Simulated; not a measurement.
## The substitutional impurity O_Si (A centre) in Si (Fd-3m) at charge 0

How does the lattice of Si (Fd-3m) respond to O_Si (A centre) at charge 0, and which states lie at the filling edge? The model is a cell of 64 host atoms with 1 Si taken out and 1 O put in.

Calculated with an electronic-structure code; plane-wave PAW DFT, PBE; relaxation and single points of a defect supercell.

## Step 1: Starting point

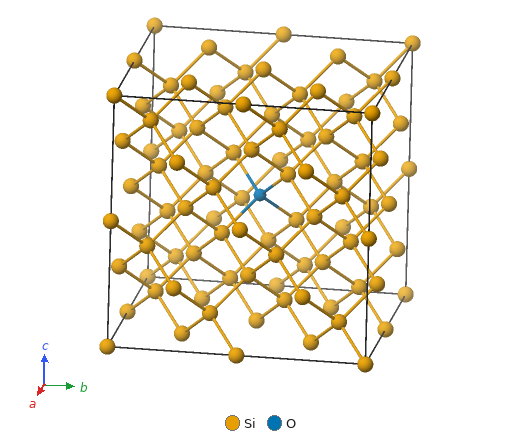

Start, viewed slightly off an axis; silicon orange, oxygen blue. Bonds to atoms that aren't drawn are left out. Some periodic images of atoms are drawn too.

The cell holds 64 atoms: 63 Si and 1 O. Its edges and angles: a = 10.940 Å, b = 10.940 Å, c = 10.940 Å, α = 90.0°, β = 90.0°, γ = 90.0°. It derives from Si (space group Fd-3m). Nearest the centre at fractional (0.500, 0.500, 0.500): O57 at 0.00 Å, Si16 at 2.37 Å, Si38 at 2.37 Å, Si23 at 2.37 Å, Si61 at 2.37 Å, Si28 at 3.87 Å, Si19 at 3.87 Å, Si12 at 3.87 Å.

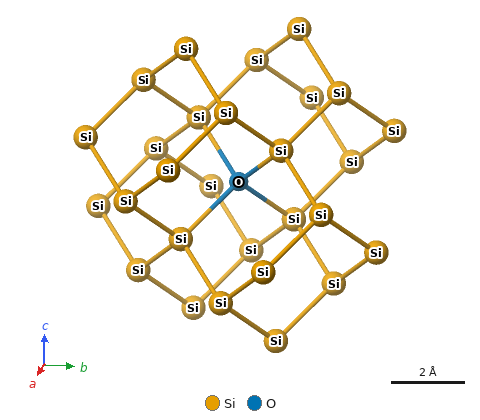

The atoms within 5 Å of the centre.

As a file:

```xyz
64
Lattice="10.9396 0.0000 0.0000 0.0000 10.9396 0.0000 0.0000 0.0000 10.9396" Properties=species:S:1:pos:R:3 pbc="T T T"
Si    0.0000    0.0000    0.0000
Si    0.0000    2.7349    2.7349
Si    2.7349    0.0000    2.7349
Si    2.7349    2.7349    0.0000
Si    1.3674    1.3674    1.3674
Si    1.3674    4.1023    4.1023
Si    4.1023    1.3674    4.1023
Si    4.1023    4.1023    1.3674
Si    0.0000    0.0000    5.4698
Si    0.0000    2.7349    8.2047
Si    2.7349    0.0000    8.2047
Si    2.7349    2.7349    5.4698
Si    1.3674    1.3674    6.8372
Si    1.3674    4.1023    9.5721
Si    4.1023    1.3674    9.5721
Si    4.1023    4.1023    6.8372
Si    0.0000    5.4698    0.0000
Si    0.0000    8.2047    2.7349
Si    2.7349    5.4698    2.7349
Si    2.7349    8.2047    0.0000
Si    1.3674    6.8372    1.3674
Si    1.3674    9.5721    4.1023
Si    4.1023    6.8372    4.1023
Si    4.1023    9.5721    1.3674
Si    0.0000    5.4698    5.4698
Si    0.0000    8.2047    8.2047
Si    2.7349    5.4698    8.2047
Si    2.7349    8.2047    5.4698
Si    1.3674    6.8372    6.8372
Si    1.3674    9.5721    9.5721
Si    4.1023    6.8372    9.5721
Si    4.1023    9.5721    6.8372
Si    5.4698    0.0000    0.0000
Si    5.4698    2.7349    2.7349
Si    8.2047    0.0000    2.7349
Si    8.2047    2.7349    0.0000
Si    6.8372    1.3674    1.3674
Si    6.8372    4.1023    4.1023
Si    9.5721    1.3674    4.1023
Si    9.5721    4.1023    1.3674
Si    5.4698    0.0000    5.4698
Si    5.4698    2.7349    8.2047
Si    8.2047    0.0000    8.2047
Si    8.2047    2.7349    5.4698
Si    6.8372    1.3674    6.8372
Si    6.8372    4.1023    9.5721
Si    9.5721    1.3674    9.5721
Si    9.5721    4.1023    6.8372
Si    5.4698    5.4698    0.0000
Si    5.4698    8.2047    2.7349
Si    8.2047    5.4698    2.7349
Si    8.2047    8.2047    0.0000
Si    6.8372    6.8372    1.3674
Si    6.8372    9.5721    4.1023
Si    9.5721    6.8372    4.1023
Si    9.5721    9.5721    1.3674
O     5.4698    5.4698    5.4698
Si    5.4698    8.2047    8.2047
Si    8.2047    5.4698    8.2047
Si    8.2047    8.2047    5.4698
Si    6.8372    6.8372    6.8372
Si    6.8372    9.5721    9.5721
Si    9.5721    6.8372    9.5721
Si    9.5721    9.5721    6.8372
```

Known beforehand: the electronic dielectric constant, 12.98, and the static one, 12.98, from a response run on this crystal (DFPT, PBE) at that run's own cell.

The cell's shortest repeat is 10.9 Å.

The run is spin-polarised, with the moment locked to 2 μB.

## Step 2: Relaxing the atoms, PBE

Each atom starts 0.3 Å or so off its site in a random direction: a symmetric start keeps its symmetry, and would miss off-centre moves and Jahn–Teller distortions. Forces are taken at the zone centre alone. The moment is locked at 2 μB to get this spin state; other moments, where tried, are runs of their own.

The input, q0_M2.relax_smeared/input.yaml:

```yaml
crystal:
  lattice:
    - [5.46978413, 0.0, 0.0]
    - [0.0, 5.46978413, 0.0]
    - [0.0, 0.0, 5.46978413]
  atoms:
    - { symbol: Si, position: [0.0, 0.0, 0.0] }
    - { symbol: Si, position: [0.0, 0.5, 0.5] }
    - { symbol: Si, position: [0.5, 0.0, 0.5] }
    - { symbol: Si, position: [0.5, 0.5, 0.0] }
    - { symbol: Si, position: [0.25, 0.25, 0.25] }
    - { symbol: Si, position: [0.25, 0.75, 0.75] }
    - { symbol: Si, position: [0.75, 0.25, 0.75] }
    - { symbol: Si, position: [0.75, 0.75, 0.25] }
  supercell: [2, 2, 2]
  defects: [{ substitution: { at: 56, symbol: O } }]
basis:
  ecutwfc: 420
  xc_grid: 2
hamiltonian:
  xc: pbe
kpoints:
  mp_grid: { grid: [1, 1, 1] }
magnetization:
  spin_polarized: true
  initial_magnetization: 2
  spin_locking: { lock_magnetization: hard }
scf:
  occupations: { method: fermi_dirac, width: 0.01 }
  max_iter: 80
output:
  forces: true
  charged_corrections: { epsilon: 12.98, static_epsilon: 12.98 }
relax:
  f_tol: 0.01
  max_steps: 80
  random_displacement: { amplitude: 0.3, seed: 3810 }
checkpoint:
  write: "../q0_M2.relax_smeared.run"
  compress: false
  write_wavefunctions: true
  write_every: 100000
```

Command:

```
$ dft run input.yaml --threads 4 --pin off --max-ram 9420MiB --backend cpu --events-out ev --progress --plain --runs-dir out
```

Numbers of over 12 decimals in the logs are rounded to 6 here.

What it wrote:

```text
[... repeated set-up lines and file paths are left out, and long positions are rounded to six places ...]
Engine: dft, aarch64-unknown-linux-gnu
Pseudopotentials: kind: paw
Pseudopotential: Si, paw, valence charge 4, recommended cutoff 420 eV (normal), Si.paw
Pseudopotential: O, paw, valence charge 6, recommended cutoff 420 eV (normal), O.paw
Functional definition: PBE
  parameter kappa = 0.804
  parameter beta = 0.066725
  exchange = pbe_x(kappa = kappa, mu = beta*pi^2/3)
  correlation = pbe_c(beta = beta)
Crystal: 64 atoms, lattice volume = 1309.184 Å³
Basis set: ecut = 420 eV, 25677 PW (Γ), exchange–correlation on 150×150×150 points (8 copies of the dense FFT grid, shifted against one another)
Bands: 194, of which v1, the nominal top of the filled ones, is band 129 counted from 1 (128 counted from 0)
Symmetry: 1 space group operations
k-points: 1
Non-local potential: Si, projectors of the file, l = 0: 2, l = 1: 2, l = 2: 2
Non-local potential: O, projectors of the file, l = 0: 2, l = 1: 2, l = 2: 1
PAW form: soft (Blöchl's): semilocal exchange-correlation on the pseudo side does not see the compensation charge
PAW one-centre angular grid: Si, 110 points (default); XC on 64 Gauss nodes
PAW one-centre angular grid: O, 110 points (default); XC on 64 Gauss nodes
Initial density: superposition of atomic densities (chi_scale 0.1, normalization cell, long waves kept (reshape's long-wave potential 0.64 eV rms))
Starting moments: Σ|m| = 2 μB on 64 of 64 sites
Initial wavefunctions: pseudopotential atomic-orbital guess
Functional: x = pbe(κ = 0.804, μ = 0.219515), c = pbe(β = 0.066725)
SCF iter   1: F=—  HF=-40613.037423 eV  |F-HF|=—  |Δ(HF+E_count)|=         —  Δρ=4.78e-2 (↑4.78e-2 ↓4.75e-2)  dr2=3.45e2  dr2_m=8.48e-3  M=2.000 μB ∫|m|=2.000 μB  β_m=0.30  ethr=3.10e-3  ⟨swp⟩=6.0  Hψ=1822  notcnv=0  defer=70
preconditioner: auto → Resta (q_TF=auto, 2.081 Å⁻¹)  ε∞=5.5  [insulator: Δε(μ)=0.054 eV  Ē_g=7.793 eV  σ=0.010 eV  W_gap=0.87  n_scr=202 (ndim 8)  ℏωp=16.5 eV  f_vac=0.000  D(μ)=12.23/eV (n_scr^D=56)  ε∞_Penn≈5.5]
spin=Collinear: Resta preconditioning applied to the charge; magnetization (m = ρ↑ − ρ↓) channel mixes plain (no charge-response kernel on spin).
SCF iter   2: F=—  HF=-40593.058631 eV  |F-HF|=—  |Δ(HF+E_count)|=    2.00e1  Δρ=3.00e-2 (↑2.98e-2 ↓3.00e-2)  dr2=4.76e1  dr2_m=1.11e-2  M=2.000 μB ∫|m|=2.003 μB  β_m=0.28  ethr=3.10e-3  ⟨swp⟩=8.0  Hψ=1662  notcnv=0  defer=113
SCF iter   3: F=—  HF=-40585.620599 eV  |F-HF|=—  |Δ(HF+E_count)|=    7.44e0  Δρ=1.65e-2 (↑1.63e-2 ↓1.65e-2)  dr2=1.46e1  dr2_m=6.99e-3  M=2.000 μB ∫|m|=2.011 μB  β_m=0.55  ethr=3.10e-3  ⟨swp⟩=5.5  Hψ=906  notcnv=0  defer=110
SCF iter   4: F=—  HF=-40583.855766 eV  |F-HF|=—  |Δ(HF+E_count)|=    1.76e0  Δρ=1.34e-2 (↑1.27e-2 ↓1.34e-2)  dr2=1.75e1  dr2_m=7.10e-3  M=2.000 μB ∫|m|=2.061 μB  β_m=0.72  ethr=3.10e-3  ⟨swp⟩=5.0  Hψ=863  notcnv=0  defer=109
SCF iter   5: F=—  HF=-40582.747271 eV  |F-HF|=—  |Δ(HF+E_count)|=    1.11e0  Δρ=5.22e-3 (↑4.72e-3 ↓5.22e-3)  dr2=1.68e0  dr2_m=3.06e-3  M=2.000 μB ∫|m|=2.151 μB  β_m=0.60  ethr=3.10e-3  ⟨swp⟩=4.0  Hψ=784  notcnv=0  defer=109
SCF iter   6: F=—  HF=-40582.500850 eV  |F-HF|=—  |Δ(HF+E_count)|=   2.46e-1  Δρ=1.77e-3 (↑1.39e-3 ↓1.77e-3)  dr2=1.71e-1  dr2_m=1.62e-3  M=2.000 μB ∫|m|=2.171 μB  β_m=0.77  ethr=6.51e-4  ⟨swp⟩=4.5  Hψ=761  notcnv=0  defer=104
SCF iter   7: F=—  HF=-40582.494788 eV  |F-HF|=—  |Δ(HF+E_count)|=   6.06e-3  Δρ=6.74e-4 (↑6.74e-4 ↓6.62e-4)  dr2=9.90e-2  dr2_m=2.15e-4  M=2.000 μB ∫|m|=2.191 μB  β_m=0.87  ethr=6.62e-5  ⟨swp⟩=3.5  Hψ=662  notcnv=0  defer=106
SCF iter   8: F=—  HF=-40582.490662 eV  |F-HF|=—  |Δ(HF+E_count)|=   4.13e-3  Δρ=4.41e-4 (↑3.83e-4 ↓4.41e-4)  dr2=2.59e-2  dr2_m=2.81e-5  M=2.000 μB ∫|m|=2.207 μB  β_m=0.77  ethr=3.84e-5  ⟨swp⟩=4.0  Hψ=499  notcnv=0  defer=106
SCF iter   9: F=—  HF=-40582.489162 eV  |F-HF|=—  |Δ(HF+E_count)|=   1.50e-3  Δρ=3.59e-4 (↑3.11e-4 ↓3.59e-4)  dr2=1.09e-2  dr2_m=1.56e-5  M=2.000 μB ∫|m|=2.209 μB  β_m=0.80  ethr=1.00e-5  ⟨swp⟩=3.0  Hψ=322  notcnv=0  defer=106
SCF iter  10: F=—  HF=-40582.488220 eV  |F-HF|=—  |Δ(HF+E_count)|=   9.43e-4  Δρ=1.76e-4 (↑1.45e-4 ↓1.76e-4)  dr2=2.52e-3  dr2_m=6.54e-6  M=2.000 μB ∫|m|=2.208 μB  β_m=0.89  ethr=4.22e-6  ⟨swp⟩=2.0  Hψ=364  notcnv=0  defer=106
SCF iter  11: F=—  HF=-40582.487942 eV  |F-HF|=—  |Δ(HF+E_count)|=   2.78e-4  Δρ=1.74e-5 (↑1.74e-5 ↓1.52e-5)  dr2=5.22e-5  dr2_m=5.53e-7  M=2.000 μB ∫|m|=2.206 μB  β_m=0.84  ethr=9.75e-7  ⟨swp⟩=2.5  Hψ=541  notcnv=0  defer=106
SCF iter  12: F=—  HF=-40582.487322 eV  |F-HF|=—  |Δ(HF+E_count)|=   6.20e-4  Δρ=7.48e-6 (↑7.48e-6 ↓6.58e-6)  dr2=7.98e-6  dr2_m=1.20e-7  M=2.000 μB ∫|m|=2.205 μB  β_m=0.81  ethr=2.03e-8  ⟨swp⟩=3.0  Hψ=538  notcnv=0  defer=106
SCF iter  13: F=—  HF=-40582.487322 eV  |F-HF|=—  |Δ(HF+E_count)|=   3.14e-7  Δρ=3.24e-6 (↑3.24e-6 ↓2.72e-6)  dr2=1.07e-6  dr2_m=1.90e-8  M=2.000 μB ∫|m|=2.205 μB  β_m=0.76  ethr=9.69e-10  ⟨swp⟩=5.0  Hψ=980  notcnv=0
SCF iter  14: F=-40582.487322 eV  HF=-40582.487322 eV  |F-HF|=9.80e-8  |Δ(HF+E_count)|=   7.52e-8  Δρ=1.33e-6 (↑1.09e-6 ↓1.33e-6)  dr2=1.44e-7  dr2_m=2.64e-9  M=2.000 μB ∫|m|=2.205 μB  ethr=4.15e-10  ⟨swp⟩=4.0  Hψ=916  notcnv=0
SCF 1 converged in 14 iterations: F = -40582.487322 eV  dr2 = 1.44e-7
  greatest PAW one-centre occupation: 0.881 electrons in one spin orbital (limit 2), on the O atom at site 56 (counted from 0), in its partial waves of l = 0
relax step   1: F+E_penalty+E_count = -40582.48732187 eV  Δ(F+E_penalty+E_count) = +0.000e0 eV  max|allowed force component| = 8.493e0 eV/Å  Δτ_max = 0.0000 Å  (14 SCF iters, dr2 threshold 2.50e-6 eV, accepted)
[... the SCF cycles and remarks between the steps are left out from here to the last step ...]
relax step   2: F+E_penalty+E_count = -40606.32661181 eV  Δ(F+E_penalty+E_count) = -2.384e1 eV  max|allowed force component| = 3.031e0 eV/Å  Δτ_max = 0.1946 Å  (8 SCF iters, dr2 threshold 1.00e-4 eV, accepted)
relax step   3: F+E_penalty+E_count = -40614.07725551 eV  Δ(F+E_penalty+E_count) = -7.751e0 eV  max|allowed force component| = 1.334e0 eV/Å  Δτ_max = 0.1948 Å  (9 SCF iters, dr2 threshold 1.00e-4 eV, accepted)
relax step   4: F+E_penalty+E_count = -40614.96253810 eV  Δ(F+E_penalty+E_count) = -8.853e-1 eV  max|allowed force component| = 1.085e0 eV/Å  Δτ_max = 0.1605 Å  (8 SCF iters, dr2 threshold 1.00e-4 eV, accepted)
relax step   5: F+E_penalty+E_count = -40615.23293561 eV  Δ(F+E_penalty+E_count) = -2.704e-1 eV  max|allowed force component| = 7.921e-1 eV/Å  Δτ_max = 0.2000 Å  (7 SCF iters, dr2 threshold 1.00e-4 eV, accepted)
relax step   6: F+E_penalty+E_count = -40615.35809694 eV  Δ(F+E_penalty+E_count) = -1.252e-1 eV  max|allowed force component| = 9.143e-1 eV/Å  Δτ_max = 0.1999 Å  (6 SCF iters, dr2 threshold 1.00e-4 eV, accepted)
relax step   7: F+E_penalty+E_count = -40615.42692978 eV  Δ(F+E_penalty+E_count) = -6.883e-2 eV  max|allowed force component| = 9.819e-2 eV/Å  Δτ_max = 0.0793 Å  (7 SCF iters, dr2 threshold 1.00e-4 eV, accepted)
relax step   8: F+E_penalty+E_count = -40615.42662147 eV  Δ(F+E_penalty+E_count) = +3.083e-4 eV  max|allowed force component| = 8.800e-2 eV/Å  Δτ_max = 0.0987 Å  (9 SCF iters, dr2 threshold 6.03e-7 eV, rejected (line search))
relax step   9: F+E_penalty+E_count = -40615.43360946 eV  Δ(F+E_penalty+E_count) = -6.680e-3 eV  max|allowed force component| = 2.538e-2 eV/Å  Δτ_max = 0.0494 Å  (9 SCF iters, accepted)
SCF iter   1: F=—  HF=-40615.435150 eV  |F-HF|=—  |Δ(HF+E_count)|=         —  Δρ=1.86e-4 (↑1.69e-4 ↓1.86e-4)  dr2=2.01e-3  dr2_m=2.32e-5  M=2.000 μB ∫|m|=2.195 μB  β_m=0.30  ethr=6.20e-6  ⟨swp⟩=5.0  Hψ=950  notcnv=0  defer=101
SCF iter   2: F=—  HF=-40615.434960 eV  |F-HF|=—  |Δ(HF+E_count)|=   1.90e-4  Δρ=1.27e-4 (↑1.11e-4 ↓1.27e-4)  dr2=6.54e-4  dr2_m=1.19e-5  M=2.000 μB ∫|m|=2.195 μB  β_m=0.51  ethr=7.79e-7  ⟨swp⟩=2.0  Hψ=521  notcnv=0  defer=101
SCF iter   3: F=—  HF=-40615.434855 eV  |F-HF|=—  |Δ(HF+E_count)|=   1.05e-4  Δρ=3.94e-5 (↑3.43e-5 ↓3.94e-5)  dr2=4.95e-5  dr2_m=1.50e-6  M=2.000 μB ∫|m|=2.195 μB  β_m=0.56  ethr=2.54e-7  ⟨swp⟩=2.0  Hψ=544  notcnv=0  defer=101
SCF iter   4: F=—  HF=-40615.434198 eV  |F-HF|=—  |Δ(HF+E_count)|=   6.57e-4  Δρ=1.45e-5 (↑1.26e-5 ↓1.45e-5)  dr2=6.46e-6  dr2_m=2.62e-7  M=2.000 μB ∫|m|=2.195 μB  β_m=0.59  ethr=1.92e-8  ⟨swp⟩=2.0  Hψ=545  notcnv=0  defer=101
SCF iter   5: F=—  HF=-40615.434199 eV  |F-HF|=—  |Δ(HF+E_count)|=   7.93e-7  Δρ=4.03e-6 (↑3.61e-6 ↓4.03e-6)  dr2=6.93e-7  dr2_m=4.19e-8  M=2.000 μB ∫|m|=2.196 μB  β_m=0.66  ethr=2.50e-9  ⟨swp⟩=2.0  Hψ=544  notcnv=0  defer=101
iter 6 did not close the SCF: its close was put off for a magnetic moment that had not settled (scf_convergence_deferred on its scf_iter line)
SCF iter   6: F=-40615.434199 eV  HF=-40615.434199 eV  |F-HF|=6.14e-8  |Δ(HF+E_count)|=   3.00e-7  Δρ=1.49e-6 (↑1.39e-6 ↓1.49e-6)  dr2=7.57e-8  dr2_m=8.22e-9  M=2.000 μB ∫|m|=2.196 μB  β_m=0.83  ethr=3.88e-11  ⟨swp⟩=5.0  Hψ=1172  notcnv=0
iter 7 did not close the SCF: its close was put off for a magnetic moment that had not settled (scf_convergence_deferred on its scf_iter line)
SCF iter   7: F=-40615.434199 eV  HF=-40615.434199 eV  |F-HF|=3.32e-9  |Δ(HF+E_count)|=   8.91e-8  Δρ=4.25e-7 (↑4.07e-7 ↓4.25e-7)  dr2=8.50e-9  dr2_m=8.97e-10  M=2.000 μB ∫|m|=2.196 μB  β_m=0.91  ethr=2.93e-11  ⟨swp⟩=2.0  Hψ=1017  notcnv=0
SCF iter   8: F=-40615.434199 eV  HF=-40615.434199 eV  |F-HF|=1.82e-10  |Δ(HF+E_count)|=   8.77e-9  Δρ=1.57e-7 (↑1.57e-7 ↓1.12e-7)  dr2=1.19e-9  dr2_m=1.29e-10  M=2.000 μB ∫|m|=2.196 μB  ethr=3.29e-12  ⟨swp⟩=1.0  Hψ=949  notcnv=0
SCF 10 converged in 8 iterations: F = -40615.434199 eV  dr2 = 1.19e-9
relax step  10: F+E_penalty+E_count = -40615.43419940 eV  Δ(F+E_penalty+E_count) = -5.899e-4 eV  max|allowed force component| = 4.049e-3 eV/Å  Δτ_max = 0.0141 Å  (8 SCF iters, accepted)
NSCF: frozen V_eff on 1 k-points
the band table was solved once a step of the walk had ended and its energy, with any forces and stress, was formed, with the checks that follow a solve (2157 applications of the Hamiltonian). They found nothing against the state; [...]
SCF converged after 8 iterations
Stability checked in part: among states of this total moment the steps that led to this state did not find it unstable. No probe was made; neither looks for a lower state of another moment (fixed_total_moment; see scf.lower_state_search)
Magnetization: 2.0000 μB (130.0000 up, 128.0000 down)
Absolute magnetization: 2.2012 μB (∫|ρ↑−ρ↓|, with the PAW one-centre terms)
Spin contamination: 0.0134 ħ² per cell (⟨S²⟩ above its minimum at these occupations)
Per-site moments (μB) at R_I (Å): [(0.00579261, 0.976531), (0.011617, 0.974230), (0.00761258, 0.975577), [... 61 left out ...]
Free energy (F): -40615.434199 eV
Harris-Foulkes:  -40615.434199 eV  (|F-HF|=1.82e-10)
Internal energy: -40615.434099 eV  (E = F + TS)
E sigma→0 (E₀):  -40615.434149 eV
Entropy (-TS):   -0.000101 eV (-0.002 meV/atom)
Fermi energy:    6.226176 (↑ 6.580902, ↓ 5.891573) eV
--- Per-component energies (eV) ---
  E_band       = 218.857101
  E_kinetic    = 2711.527806
  E_local      = -2422.718311  (includes V_loc(G=0)·N_el)
  E_nonlocal   = 1672.586368
  E_hartree    = 737.844154
  E_xc         = -3539.752248
  E_vxc        = -3025.140734  (∫ρ·V_xc dr)
  E_paw        = -32464.350718  (= ΣΔE_a)
  E_vpaw       = -193.089224  (= ΣTr[D̂ρ^β])
  E_aug_tail   = 0.002856  (compensation charges beyond the density's cutoff)
  E_ewald      = -7310.574005
  E_smearing   = -0.000101  (= −TS)
  E_closure    = 0.000000  (closes the sum)
  Σ components = -40615.434199   (vs F -40615.434199, Δ=0.00e0)
--- Forces (eV/Å), atoms counted from 1 ---
  atom   1  Si    -0.00121444     0.00095884     0.00016361
  atom   2  Si     0.00000134     0.00101371     0.00277862
  [... 9 atoms left out ...]
  atom  12  Si     0.00080402    -0.00077554     0.00184067
  [... 3 atoms left out ...]
  atom  16  Si     0.00300422    -0.00067051     0.00087745
  [... 2 atoms left out ...]
  atom  19  Si    -0.00289120    -0.00172359     0.00010169
  [... 3 atoms left out ...]
  atom  23  Si     0.00404879     0.00048427    -0.00076646
  [... 4 atoms left out ...]
  atom  28  Si    -0.00192336     0.00121494     0.00075936
  [... 9 atoms left out ...]
  atom  38  Si    -0.00045361    -0.00080404     0.00120155
  [... 3 atoms left out ...]
  atom  42  Si    -0.00104832     0.00059266    -0.00067295
  [... 1 atom left out ...]
  atom  44  Si     0.00115068    -0.00181033     0.00024134
  [... 12 atoms left out ...]
  atom  57  O     -0.00394606     0.00091619    -0.00079503
  [... 3 atoms left out ...]
  atom  61  Si    -0.00003034    -0.00020972     0.00248902
  [... 3 atoms left out ...]
  max |Σ_I F_I| component: 1.38e-5 eV/Å
--- Band table (eV) ---
  k-point 0 ↑: bands = ["-14.1873", "-5.8302", "-4.8851", "-4.8263", [... 186 left out ...] "10.6457", "10.6532", "10.6535", "10.6706"]
  k-point 0 ↓: bands = ["-14.1771", "-5.8039", "-4.8637", "-4.8013", [... 186 left out ...] "10.6650", "10.6679", "10.6787", "10.6858"]
--- Relaxed structure (10 steps of the walk, 9 accepted, 0 SCFs on fresh bases) ---
  F+E_penalty+E_count = -40615.43419940 eV   max|allowed force component| = 4.049e-3 eV/Å
  atoms:
    - { symbol: Si, position: [0.001601, 0.001343, -0.001240] }
    - { symbol: Si, position: [-0.000938, 0.248609, 0.246056] }
    [... 9 atoms left out ...]
    - { symbol: Si, position: [0.249769, 0.251263, 0.496190] }
    [... 3 atoms left out ...]
    - { symbol: Si, position: [0.367305, 0.395340, 0.604807] }
    [... 2 atoms left out ...]
    - { symbol: Si, position: [0.249876, 0.498820, 0.248721] }
    [... 3 atoms left out ...]
    - { symbol: Si, position: [0.367424, 0.607236, 0.392913] }
    [... 4 atoms left out ...]
    - { symbol: Si, position: [0.249880, 0.751404, 0.501348] }
    [... 9 atoms left out ...]
    - { symbol: Si, position: [0.633638, 0.374683, 0.371965] }
    [... 3 atoms left out ...]
    - { symbol: Si, position: [0.500051, 0.265005, 0.735146] }
    [... 1 atom left out ...]
    - { symbol: Si, position: [0.754081, 0.251638, 0.497222] }
    [... 12 atoms left out ...]
    - { symbol: O, position: [0.409136, 0.501170, 0.498763] }
    [... 3 atoms left out ...]
    - { symbol: Si, position: [0.633467, 0.627860, 0.625125] }
    [... 3 atoms left out ...]
```

Run time: 2.4 min. Hardware: 4 threads of Arm Neoverse V2, shared host; peak memory 1.7 GiB; 9 min of CPU time.

(Continued in part 2 of 2.)

[Logs are printed without paths, hosts, clocks, repeated set-up lines and the standing remarks that a program may print on its own settings, such as how far it seeks lower states.]

[Hosts, paths, dates, database ids (printed as entryN), source tags and the programs' standing remarks are cut or masked in the printed files.]

[A defect's name tells the site on which it was built; relaxed atoms can leave that site.]

[For some hosts the program warned that the k-mesh of the response run may be too coarse for force constants and the static dielectric constant; such warnings are not shown here.]
